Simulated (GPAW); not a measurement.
WN2 (R-3m), N K edge of atom 2, with 3 N at 1.70 Å (pyramidal, site symmetry 3m). Method: GPAW, LDA, excited-electron core hole (neutral cell), 12-atom cell with 5.8 Å between holes, 6×6×6 k points, dipole transitions, Gaussian full width 0.9 eV up to 4 eV, rising linearly to 3.5 eV at 25 eV, without spin-orbit coupling.

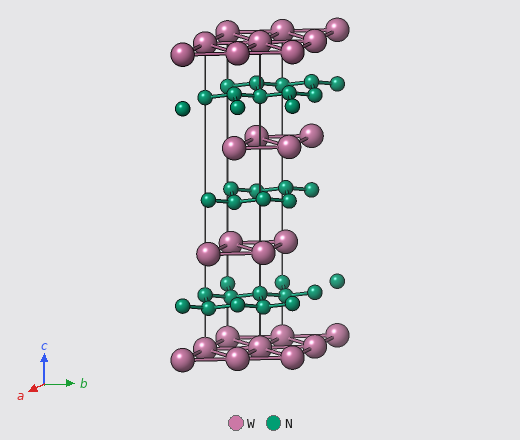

The structure (tungsten pink, nitrogen teal). Bonds to atoms that aren't drawn are left out. 2×2×1 conventional cells are drawn. Some periodic images of atoms are drawn too.

```
W N
1.0
     1.44500    0.83427    5.46667
    -1.44500    0.83427    5.46667
     0.00000   -1.66854    5.46667
W N
1 2
Cartesian
  0.0000 0.0000 0.0000
  0.0000 0.0000 13.4972
  0.0000 0.0000 2.9028
```

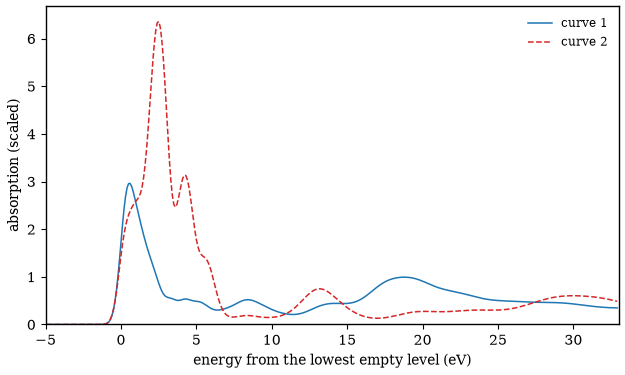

Energy from the lowest empty level; a common scale on which the isotropic spectrum has a mean of 1 over the first 20 eV.

Q: The curves are for the electric vector along different Cartesian axes of the cell as given, averaged over the symmetry-equivalent atoms. Which is which?

Curve 1: along z (c), main maxima 0.6 eV (2.96), 8.4 eV (0.52) and 18.8 eV (0.99). Curve 2: along x (⊥ c) (the other in-plane axis gives the same curve within 3 %), main maxima 2.5 eV (6.36), 4.2 eV (3.14) and 13.2 eV (0.75). A K edge sees empty p states on the absorber. Each direction probes the empty orbitals that point along it. The holes are only 5.8 Å apart, so the shape is probably not converged with cell size; no larger cell was run here. The mesh is coarse (0.25 Å⁻¹ between points), so small maxima may be mesh ripples.

Measured cost of the runs behind these results (GPAW, LDA, WN2, cutoff 500 eV), all on 4 MPI ranks of Intel Xeon Platinum 8488C (Sapphire Rapids), shared host:

| run | atoms | k-mesh | spectrum's k-mesh | empty bands | core hole | wall time |
| --- | --- | --- | --- | --- | --- | --- |
| SCF | 3 | 10×10×10 | – | – | – | 47 s |
| core-level spectrum | 12 | 5×5×5 | 6×6×6 | 117 | XCH | 4.4 min |

[Banner, clock and machine lines of the logs are left out without a mark of their own.]

[Logs are printed without paths, hosts, clocks, repeated set-up lines and the standing remarks that a program may print on its own settings, such as how far it seeks lower states.]

[Hosts, paths, dates, database ids (printed as entryN), source tags and the programs' standing remarks are cut or masked in the printed files.]

[Lists of maxima count a maximum above −3 eV only where it reaches 4 % of the highest in the window and stands out from its surroundings by 2 % of it (1.5 % where it reaches 55 %); shoulders and weaker maxima are passed over, and of the rest the first, up to two pre-edge ones and the few strongest are named.]
